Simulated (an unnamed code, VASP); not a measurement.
**MnSb: VASP beside the unnamed code**

One calculation is typed for both programs; each brings its own data sets and cutoff. How far apart do they land?

Main program and level: unnamed code; plane waves, with VASP 6.6.1 beside it; single point at PBE.

The database entry behind the starting cell differs from later determinations by our own check (a about 0.5 % long), so it need not match the best structure at ambient conditions.

### Step 1. Set-up

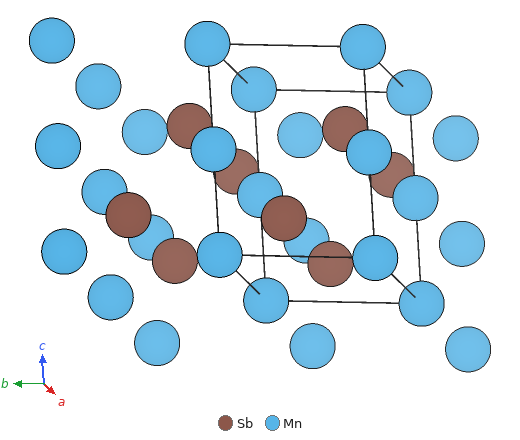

The cell as given, from a free direction (antimony brown, manganese blue). 2×2×1 cells are drawn. Some periodic images of atoms are drawn too.

### Step 2. The unnamed code: single point, PBE

The unnamed code runs on its default PAW (the set named soft_2) files.

With cell and atoms fixed, the geometry can't cause a difference; cores, projectors, grids and the points listed under the comparison can.

The input, input.yaml:

```yaml
crystal:
  lattice:
    - [4.15, 0.0, 0.0]
    - [-2.075, 3.5940054257, 0.0]
    - [0.0, 0.0, 5.78]
  atoms:
    - { symbol: Sb, position: [0.6666666667, 0.3333333333, 0.75] }
    - { symbol: Sb, position: [0.3333333333, 0.6666666667, 0.25] }
    - { symbol: Mn, position: [0.0, 0.0, 0.5], spin: 4.0 }
    - { symbol: Mn, position: [0.0, 0.0, 0.0], spin: 4.0 }
hamiltonian:
  xc: pbe
  pseudopotentials: { kind: paw }
magnetization:
  spin_polarized: true
kpoints:
  mp_grid: { grid: [7, 7, 5] }
scf:
  occupations: { method: fermi_dirac, width: 0.05 }
  n_extra_bands: 5
output:
  forces: true
  stress: true
  eigenvalues: true
```

Command:

```bash
> dft run input.yaml --threads 2 --pin off --max-ram 4608MiB --backend cpu --events-out ev --progress --plain --runs-dir out
```

Numbers of over 12 decimals in the logs are rounded to 6 here.

Output:

```text
Warning: the band count 35 (scf.n_extra_bands) hosts the net moment |M| = 8.0000 μB (N_el = 60) but caps the reachable moment at 2·n_bands − N_el = 10.0000 μB, below the 41 bands that the automatic rule leaves for it — a moment growing past the seed, or the majority channel's smearing tail, pins there with fewer empty majority states than that count leaves; raise or omit scf.n_extra_bands unless the cap is intended
scf.n_extra_bands = 5 over 30 filled bands (N_el = 60.0): the run solves 35 bands
Engine: dft, aarch64-unknown-linux-gnu
Pseudopotentials: kind: paw
Pseudopotential: Sb, paw, valence charge 15, recommended cutoff 420 eV (normal), Sb.paw
Pseudopotential: Mn, paw, valence charge 15, recommended cutoff 420 eV (normal), Mn.paw
Functional definition: PBE
  parameter kappa = 0.804
  parameter beta = 0.066725
  exchange = pbe_x(kappa = kappa, mu = beta*pi^2/3)
  correlation = pbe_c(beta = beta)
Crystal: 4 atoms, lattice volume = 86.209 Å³
Basis set: ecut = 420 eV, 1657 PW (Γ), exchange–correlation on 60×60×80 points (8 copies of the dense FFT grid, shifted against one another)
Bands: 35, of which v1, the nominal top of the filled ones, is band 30 counted from 1 (29 counted from 0)
Symmetry: 24 space group operations
Space group: P63/mmc (ITA 194), of the structure as read, at distance tolerance 4.4e-5 Å
Magnetic group: BNS 194.263 (UNI 1493), of the structure as read, at distance tolerance 4.4e-5 Å
k-points: 24 of 245
Non-local potential: Sb, projectors of the file, l = 0: 2, l = 1: 2, l = 2: 2, l = 3: 2
Non-local potential: Mn, projectors of the file, l = 0: 3, l = 1: 2, l = 2: 3, l = 3: 1
PAW form: soft (Blöchl's): semilocal exchange-correlation on the pseudo side does not see the compensation charge
PAW one-centre angular grid: Sb, 590 points (default); XC on 64 Gauss nodes
PAW one-centre angular grid: Mn, 590 points (default); XC on 64 Gauss nodes
Initial density: superposition of atomic densities (chi_scale 0.1, normalization cell)
Starting moments: Σ|m| = 8 μB on 2 of 4 sites
Initial wavefunctions: pseudopotential atomic-orbital guess
Functional: x = pbe(κ = 0.804, μ = 0.219515), c = pbe(β = 0.066725)
iter 1 solved again at ethr=1.54e-3 eV; its pass at ethr=3.10e-3 eV (dr2=9.24e-1 eV) is discarded
SCF iter   1: F=—  HF=-20764.900176 eV  |F-HF|=—  |Δ(HF+E_count)|=         —  Δρ=2.03e-2 (↑1.39e-2 ↓2.03e-2)  dr2=9.27e-1  dr2_m=7.23e-2  M=7.168 μB ∫|m|=7.792 μB  β_m=0.30  ethr=1.54e-3  ⟨swp⟩=1.0  Hψ=8940  notcnv=0
Mixer restart at iter 1: flushing history
preconditioner: auto → Kerker (q_TF=auto, 2.568 Å⁻¹)  [metal: Δε(μ)=0.035 eV  Ē_g=5.249 eV  σ=0.050 eV  W_gap=0.17  n_scr=22 (ndim 8)  ℏωp=19.6 eV  f_vac=0.000  D(μ)=2.04/eV (n_scr^D=20)]
spin=Collinear: Kerker preconditioning applied to the charge; magnetization (m = ρ↑ − ρ↓) channel mixes plain (no charge-response kernel on spin).
SCF iter   2: F=—  HF=-20765.786675 eV  |F-HF|=—  |Δ(HF+E_count)|=   8.86e-1  Δρ=1.69e-2 (↑9.16e-3 ↓1.69e-2)  dr2=5.60e-1  dr2_m=6.50e-2  M=7.027 μB ∫|m|=7.720 μB  β_m=0.65  ethr=1.54e-3  ⟨swp⟩=2.0  Hψ=2240  notcnv=0
SCF iter   3: F=—  HF=-20766.658960 eV  |F-HF|=—  |Δ(HF+E_count)|=   8.72e-1  Δρ=9.67e-3 (↑3.48e-3 ↓9.67e-3)  dr2=2.43e-1  dr2_m=1.32e-2  M=6.699 μB ∫|m|=7.557 μB  β_m=0.75  ethr=9.34e-4  ⟨swp⟩=2.4  Hψ=2755  notcnv=0  defer=7
SCF iter   4: F=—  HF=-20766.450922 eV  |F-HF|=—  |Δ(HF+E_count)|=         —  Δρ=9.60e-3 (↑9.60e-3 ↓7.66e-3)  dr2=1.86e-1  dr2_m=3.24e-3  M=6.549 μB ∫|m|=7.442 μB  β_m=0.75  ethr=4.05e-4  ⟨swp⟩=3.1  Hψ=3227  notcnv=0  defer=9
Mixer restart at iter 4: flushing history
SCF iter   5: F=—  HF=-20766.674744 eV  |F-HF|=—  |Δ(HF+E_count)|=   2.24e-1  Δρ=1.04e-2 (↑1.04e-2 ↓2.97e-3)  dr2=3.78e-2  dr2_m=2.96e-2  M=6.709 μB ∫|m|=7.572 μB  β_m=0.62  ethr=3.10e-4  ⟨swp⟩=2.9  Hψ=3816  notcnv=0  defer=4
SCF iter   6: F=—  HF=-20766.632620 eV  |F-HF|=—  |Δ(HF+E_count)|=   4.21e-2  Δρ=3.78e-3 (↑1.07e-3 ↓3.78e-3)  dr2=1.57e-2  dr2_m=3.37e-3  M=6.684 μB ∫|m|=7.550 μB  β_m=0.64  ethr=6.30e-5  ⟨swp⟩=2.3  Hψ=3394  notcnv=0  defer=4
SCF iter   7: F=—  HF=-20766.641778 eV  |F-HF|=—  |Δ(HF+E_count)|=   9.16e-3  Δρ=2.76e-3 (↑2.76e-3 ↓1.16e-3)  dr2=9.04e-3  dr2_m=5.28e-4  M=6.741 μB ∫|m|=7.605 μB  β_m=0.78  ethr=2.62e-5  ⟨swp⟩=2.0  Hψ=2903  notcnv=0  defer=4
SCF iter   8: F=—  HF=-20766.642736 eV  |F-HF|=—  |Δ(HF+E_count)|=   9.57e-4  Δρ=1.03e-3 (↑1.03e-3 ↓3.91e-4)  dr2=1.13e-3  dr2_m=8.48e-5  M=6.726 μB ∫|m|=7.591 μB  β_m=0.89  ethr=1.51e-5  ⟨swp⟩=2.0  Hψ=2532  notcnv=0  defer=5
SCF iter   9: F=—  HF=-20766.642962 eV  |F-HF|=—  |Δ(HF+E_count)|=   2.27e-4  Δρ=1.87e-4 (↑1.87e-4 ↓1.46e-4)  dr2=7.33e-5  dr2_m=5.96e-7  M=6.717 μB ∫|m|=7.584 μB  β_m=0.94  ethr=1.88e-6  ⟨swp⟩=2.0  Hψ=2288  notcnv=0  defer=5
SCF iter  10: F=—  HF=-20766.643000 eV  |F-HF|=—  |Δ(HF+E_count)|=   3.73e-5  Δρ=4.02e-5 (↑4.02e-5 ↓3.62e-5)  dr2=4.86e-6  dr2_m=1.81e-8  M=6.714 μB ∫|m|=7.581 μB  β_m=0.97  ethr=1.22e-7  ⟨swp⟩=2.0  Hψ=2126  notcnv=0  defer=5
SCF iter  11: F=—  HF=-20766.643001 eV  |F-HF|=—  |Δ(HF+E_count)|=   1.30e-6  Δρ=1.11e-5 (↑1.11e-5 ↓6.37e-6)  dr2=3.30e-7  dr2_m=6.21e-9  M=6.713 μB ∫|m|=7.580 μB  β_m=0.99  ethr=8.11e-9  ⟨swp⟩=2.0  Hψ=2138  notcnv=0  defer=5
SCF iter  12: F=—  HF=-20766.643001 eV  |F-HF|=—  |Δ(HF+E_count)|=   8.95e-9  Δρ=1.74e-6 (↑9.35e-7 ↓1.74e-6)  dr2=6.22e-9  dr2_m=3.81e-10  M=6.713 μB ∫|m|=7.580 μB  β_m=0.99  ethr=5.51e-10  ⟨swp⟩=2.0  Hψ=2295  notcnv=0  defer=5
SCF iter  13: F=-20766.643001 eV  HF=-20766.643001 eV  |F-HF|=8.95e-10  |Δ(HF+E_count)|=   2.62e-9  Δρ=6.82e-7 (↑5.23e-7 ↓6.82e-7)  dr2=1.21e-9  dr2_m=1.39e-11  M=6.713 μB ∫|m|=7.580 μB  ethr=1.04e-11  ⟨swp⟩=1.9  Hψ=5088  notcnv=0
SCF 1 converged in 13 iterations: F = -20766.643001 eV  dr2 = 1.21e-9
  greatest PAW one-centre occupation: 1.002 electrons in one spin orbital (limit 2), on the Mn atom at site 3 (counted from 0), in its partial waves of l = 1
SCF converged after 13 iterations
Magnetization: 6.7132 μB (33.3566 up, 26.6434 down)
Absolute magnetization: 7.5875 μB (∫|ρ↑−ρ↓|, with the PAW one-centre terms)
Spin contamination: 0.3286 ħ² per cell (⟨S²⟩ above its minimum at these occupations)
Per-site moments (μB) at R_I (Å): [(-0.124078, 1.154179), (-0.124078, 1.154179), (3.435422, 1.154179), (3.435422, 1.154179)]
Free energy (F): -20766.643001 eV
Harris-Foulkes:  -20766.643001 eV  (|F-HF|=8.95e-10)
Internal energy: -20766.623904 eV  (E = F + TS)
E sigma→0 (E₀):  -20766.633453 eV
Entropy (-TS):   -0.019097 eV (-4.774 meV/atom)
Fermi energy:    12.063470 eV
--- Per-component energies (eV) ---
  E_band       = -837.443962
  E_kinetic    = 1019.374728
  E_local      = -7410.630105  (includes V_loc(G=0)·N_el)
  E_nonlocal   = 1222.165676
  E_hartree    = 3208.129147
  E_xc         = -501.082466
  E_vxc        = -479.422833  (∫ρ·V_xc dr)
  E_paw        = -11762.406164  (= ΣΔE_a)
  E_vpaw       = -1605.192115  (= ΣTr[D̂ρ^β])
  E_aug_tail   = -0.000022  (compensation charges beyond the density's cutoff)
  E_ewald      = -6542.174698
  E_smearing   = -0.019097  (= −TS)
  E_closure    = 0.000000  (closes the sum)
  Σ components = -20766.643001   (vs F -20766.643001, Δ=0.00e0)
--- Forces (eV/Å), atoms counted from 1 ---
  atom   1  Sb    -0.00000000     0.00000000     0.00000000
  atom   2  Sb     0.00000000     0.00000000     0.00000000
  atom   3  Mn     0.00000000    -0.00000000     0.00000000
  atom   4  Mn     0.00000000     0.00000000    -0.00000000
  max |Σ_I F_I| component: 1.10e-28 eV/Å
--- Stress (GPa, compression-positive) ---
       -2.845954       0.000000       0.000000
       -0.000000      -2.845954       0.000000
        0.000000       0.000000      -3.899396
  P = ⅓ Tr σ = -3.1971 GPa (-31.971 kbar)
--- Band table (eV; the first three rows and the last of 48) ---
  k-point 0 ↑: bands = [... 26 lower, 9.4487, 9.4487, 10.1869, 10.1869, 11.5376, 12.5392, 12.5392, 14.3199, ... 1 higher]
  k-point 1 ↑: bands = [... 26 lower, 9.3238, 9.3238, 9.9889, 9.9889, 11.3627, 12.8557, 12.8557, 13.6154, ... 1 higher]
  k-point 2 ↑: bands = [... 26 lower, 9.3890, 9.3890, 9.6590, 9.6590, 11.2032, 12.0251, 13.4849, 13.4849, ... 1 higher]
  k-point 23 ↓: bands = [... 26 lower, 12.3156, 12.6221, 12.8457, 12.8747, 13.0794, 13.0876, 13.4954, 13.6097, ... 1 higher]
```

Wall time 7 s (2 threads of Arm Neoverse V2, shared host); peak memory 0.45 GiB.

The run ends at a pressure of -3.20 GPa.

### Step 3. VASP: single point, PBE

The same cell, functional, mesh and smearing now go to VASP, with its own data sets and cutoff.

Lines of VASP's logs that name or quote its potential files are left out.

The input, INCAR:

```
SYSTEM = MnSb
PREC = Accurate
ENCUT = 400
EDIFF = 1E-06
NELM = 100
ISMEAR = -1
SIGMA = 0.05
LREAL = .FALSE.
ALGO = Normal
GGA = PE
ISPIN = 2
MAGMOM = 0 0 4 4
LMAXMIX = 4
LORBIT = 11
LWAVE = .FALSE.
LCHARG = .FALSE.
KPAR = 2
ISIF = 2
```

The input, POSCAR:

```
MnSb
1.0
    4.1500000000      0.0000000000      0.0000000000
   -2.0750000000      3.5940054257      0.0000000000
    0.0000000000      0.0000000000      5.7800000000
Sb Mn
2 2
Direct
    0.6666666667      0.3333333333      0.7500000000
    0.3333333333      0.6666666667      0.2500000000
    0.0000000000      0.0000000000      0.5000000000
    0.0000000000      0.0000000000      0.0000000000
```

The input, KPOINTS:

```
Automatic mesh
0
Gamma
7 7 5
0 0 0
```

PAW data sets: Sb and Mn_pv (PBE family, release 64).

Command:

```bash
> mpirun -np 2 vasp_std
```

Output:

```text
[banner, memory and clock lines left out]
running    2 mpi-ranks, on    1 nodes
 distrk:  each k-point on    1 cores,    2 groups
 distr:  one band on    1 cores,    1 groups

 POSCAR found type information on POSCAR SbMn
 POSCAR found :  2 types and       4 ions
 LDA part: xc-table for (Slater+PW92), standard interpolation
 POSCAR, INCAR and KPOINTS ok, starting setup
 FFT: planning ... GRIDC
 FFT: planning ... GRID_SOFT
 FFT: planning ... GRID
 WAVECAR not read
 entering main loop
       N       E                     dE             d eps       ncg     rms          rms(c)
DAV:   1     0.269028498767E+03    0.26903E+03   -0.17041E+04  2912   0.116E+03
DAV:   2    -0.124364900229E+02   -0.28146E+03   -0.27045E+03  2570   0.339E+02
DAV:   3    -0.277783504952E+02   -0.15342E+02   -0.14910E+02  2924   0.864E+01
DAV:   4    -0.281124521771E+02   -0.33410E+00   -0.33279E+00  2778   0.124E+01
DAV:   5    -0.281190042975E+02   -0.65521E-02   -0.65469E-02  2848   0.208E+00    0.148E+01
DAV:   6    -0.292003306554E+02   -0.10813E+01   -0.29824E+01  2692   0.534E+01    0.199E+01
DAV:   7    -0.262130723778E+02    0.29873E+01   -0.12054E+01  2598   0.380E+01    0.599E+00
DAV:   8    -0.263165692761E+02   -0.10350E+00   -0.70594E-01  2634   0.479E+00    0.269E+00
DAV:   9    -0.263056779601E+02    0.10891E-01   -0.16519E-01  2706   0.330E+00    0.128E+00
DAV:  10    -0.263080806184E+02   -0.24027E-02   -0.14935E-02  2652   0.837E-01    0.700E-01
DAV:  11    -0.263091172038E+02   -0.10366E-02   -0.21760E-03  2852   0.389E-01    0.323E-01
DAV:  12    -0.263093933294E+02   -0.27613E-03   -0.98571E-04  2838   0.259E-01    0.117E-01
DAV:  13    -0.263094101406E+02   -0.16811E-04   -0.15409E-04  2724   0.906E-02    0.656E-02
DAV:  14    -0.263094256306E+02   -0.15490E-04   -0.43800E-05  2662   0.494E-02    0.243E-02
DAV:  15    -0.263094257488E+02   -0.11818E-06   -0.30847E-06  2378   0.172E-02
   1 F= -.26309426E+02 E0= -.26299746E+02  d E =-.193603E-01  mag=     6.7123
```

From OUTCAR (step 3):

```text
ion  position               nearest neighbor table
   1  0.667  0.333  0.750-   3 2.80   4 2.80   3 2.80   4 2.80   3 2.80   4 2.80   2 3.75   2 3.75
                             2 3.75   2 3.75   2 3.75   2 3.75
   2  0.333  0.667  0.250-   3 2.80   4 2.80   3 2.80   4 2.80   3 2.80   4 2.80   1 3.75   1 3.75
                             1 3.75   1 3.75   1 3.75   1 3.75
   3  0.000  0.000  0.500-   1 2.80   2 2.80   2 2.80   1 2.80   1 2.80   2 2.80   4 2.89   4 2.89

  LATTYP: Found a hexagonal cell.
 ALAT       =     4.1500000000
 C/A-ratio  =     1.3927710843

 Subroutine GETGRP returns: Found 24 space group operations
 (whereof 12 operations were pure point group operations)

The static configuration has the point symmetry D_3d.
 The point group associated with its full space group is D_6h.

 Found     24 irreducible k-points:

   k-points           NKPTS =     24   k-points in BZ     NKDIM =     24   number of bands    NBANDS=     26

   dimension x,y,z NGX =    28 NGY =   28 NGZ =   40
   dimension x,y,z NGXF=    56 NGYF=   56 NGZF=   80

   ENCUT  =  400.0 eV  29.40 Ry    5.42 a.u.   6.77  6.77  9.43*2*pi/ulx,y,z

   NELECT =      36.0000    total number of electrons

 k-points in reciprocal lattice and weights: Automatic mesh
   0.00000000  0.00000000  0.00000000       0.004
   0.14285714  0.00000000  0.00000000       0.024
   0.28571429  0.00000000  0.00000000       0.024
   0.42857143 -0.00000000  0.00000000       0.024
   0.14285714  0.14285714  0.00000000       0.024
   0.28571429  0.14285714  0.00000000       0.049
   0.42857143  0.14285714  0.00000000       0.024
   0.28571429  0.28571429  0.00000000       0.024
   0.00000000  0.00000000  0.20000000       0.008
[...]
0.42857143  0.14285714  0.40000000       0.049
   0.28571429  0.28571429  0.40000000       0.049

 average (electrostatic) potential at core
       1 -84.9906       2 -84.9906       3 -67.2018       4 -67.2018

 E-fermi :   7.6539

 spin component 1
 k-point     1 :       0.0000    0.0000    0.0000
  band No.  band energies     occupation
    ...
     15       5.0305      1.00000
     16       5.0305      1.00000
     17       5.7716      1.00000
     18       5.7716      1.00000
     19       7.1208      0.99998
     20       8.1503      0.00005
     21       8.1503      0.00005
     22       9.9049      0.00000
     23       9.9049      0.00000
     24      10.2777      0.00000
    ...

 k-point     2 :       0.1429    0.0000    0.0000
  band No.  band energies     occupation
    ...
     17       5.7370      1.00000
     18       5.7703      1.00000
     19       6.7867      1.00000
     20       7.0615      0.99999
     21       7.5414      0.90462
     22       8.8937      0.00000
     23      10.1725      0.00000
     24      10.2343      0.00000
     25      11.8305      0.00000
     26      12.7969      0.00000

 k-point     3 :       0.2857    0.0000    0.0000
  band No.  band energies     occupation
    ...
     17       5.6171      1.00000
     18       5.6796      1.00000
     19       5.7673      1.00000
     20       6.5422      1.00000
     21       6.8022      1.00000
     22       7.7224      0.20268
     23       9.3299      0.00000
     24      10.5656      0.00000
     25      11.4663      0.00000
     26      12.5998      0.00000

 k-point     4 :       0.4286   -0.0000    0.0000
  band No.  band energies     occupation
    ...
     18       5.6428      1.00000
     19       5.6814      1.00000
     20       5.7650      1.00000
     21       6.0626      1.00000
     22       6.8879      1.00000
     23       8.4531      0.00000
     24      10.7047      0.00000
     25      11.1866      0.00000
     26      12.1297      0.00000

 k-point     5 :       0.1429    0.1429    0.0000
  band No.  band energies     occupation
    ...
     17       5.6970      1.00000
     18       5.7617      1.00000
     19       5.7649      1.00000
     20       6.5434      1.00000
     21       6.9300      1.00000
     22       9.0437      0.00000
     23       9.2616      0.00000
     24       9.7121      0.00000
     25      11.9148      0.00000
     26      12.6749      0.00000

 k-point     6 :       0.2857    0.1429    0.0000
  band No.  band energies     occupation
    ...
     17       5.3447      1.00000
     18       5.6619      1.00000
     19       5.7557      1.00000
     20       5.8204      1.00000
     21       6.5583      1.00000
     22       7.8164      0.03734
     23       8.6564      0.00000
     24       9.2977      0.00000
     25      10.9219      0.00000
     26      12.1849      0.00000

  Total       -1.7722426     -1.7722426     -2.3154614      0.0000000     -0.0000000      0.0000000
  in kB      -32.9366249    -32.9366249    -43.0321907      0.0000000     -0.0000000      0.0000000
  external PRESSURE =     -36.3018135 kB  Pullay stress =       0.0000000 kB

  energy-cutoff  :      400.00
  volume of cell :       86.21
      direct lattice vectors                 reciprocal lattice vectors
     4.150000000  0.000000000  0.000000000     0.240963855  0.139120547  0.000000000
    -2.075000000  3.594005426  0.000000000     0.000000000  0.278241094  0.000000000
     0.000000000  0.000000000  5.780000000     0.000000000  0.000000000  0.173010381

 POSITION                                       TOTAL-FORCE (eV/Angst)
 -----------------------------------------------------------------------------------
      2.07500      1.19800      4.33500        -0.000000      0.000000      0.000000
     -0.00000      2.39600      1.44500         0.000000     -0.000000      0.000000
      0.00000      0.00000      2.89000        -0.000000      0.000000      0.000000
      0.00000      0.00000      0.00000        -0.000000      0.000000      0.000000
 -----------------------------------------------------------------------------------
    total drift:                               -0.000000      0.000000      0.000000

  FREE ENERGIE OF THE ION-ELECTRON SYSTEM (eV)
  ---------------------------------------------------
  free  energy   TOTEN  =       -26.3094257488 eV

  energy  without entropy=      -26.2900654886  energy(sigma->0) =      -26.29974562

 total charge
# of ion       s       p       d       tot
------------------------------------------
    1        1.142   1.263   0.041   2.445
    2        1.142   1.263   0.041   2.445
    3        0.274   6.208   5.031  11.513
    4        0.274   6.208   5.031  11.513
--------------------------------------------------
tot          2.831  14.942  10.144  27.917

 magnetization (x)
# of ion       s       p       d       tot
------------------------------------------
    1        0.011  -0.147   0.006  -0.130
    2        0.011  -0.147   0.006  -0.130
    3        0.038   0.026   3.343   3.406
    4        0.038   0.026   3.343   3.406
--------------------------------------------------
tot          0.097  -0.242   6.697   6.553

[... 6 further parts left out ...]
```

The run ends at a pressure of -3.63 GPa.

### Step 4. Differences

Known differences besides the PAW data sets themselves: the data sets hold 60 valence electrons in the unnamed code (default PAW (the set named soft_2) files) and 36 in VASP; the cutoff is 420 eV in the unnamed code and 400 eV in VASP; VASP leaves aspherical gradient terms in its spheres out (LASPH is not set), the unnamed code keeps them; site moments are counted in spheres of each program's own size. Total energies have different zeros and are not compared.

Both answers:

```csv
quantity,unnamed code,VASP,difference
pressure (GPa),-3.20,-3.63,+0.43
total moment (μB),6.71,6.71,0.00
moment on Mn4 (μB),3.44,3.41,+0.03
moment on Mn3 (μB),3.44,3.41,+0.03
moment on Sb2 (μB),-0.12,-0.13,+0.01
moment on Sb1 (μB),-0.12,-0.13,+0.01
```

### Step 5. Summary of results

```json
{
  "difference in moment on Mn4 (single point, PBE)": "0.029 μB"
}
```

What this shows: The difference in moment on Mn4 is 0.029 μB (single point, PBE). Differences of this kind measure data sets and numerical settings, not the functional's error against experiment.

[Lines on the potential files, build, host, timing and source positions are cut from VASP's logs without a mark.]

[Logs are printed without paths, hosts, clocks, repeated set-up lines and the standing remarks that a program may print on its own settings, such as how far it seeks lower states.]

[Hosts, paths, dates, database ids (printed as entryN), source tags and the programs' standing remarks are cut or masked in the printed files.]
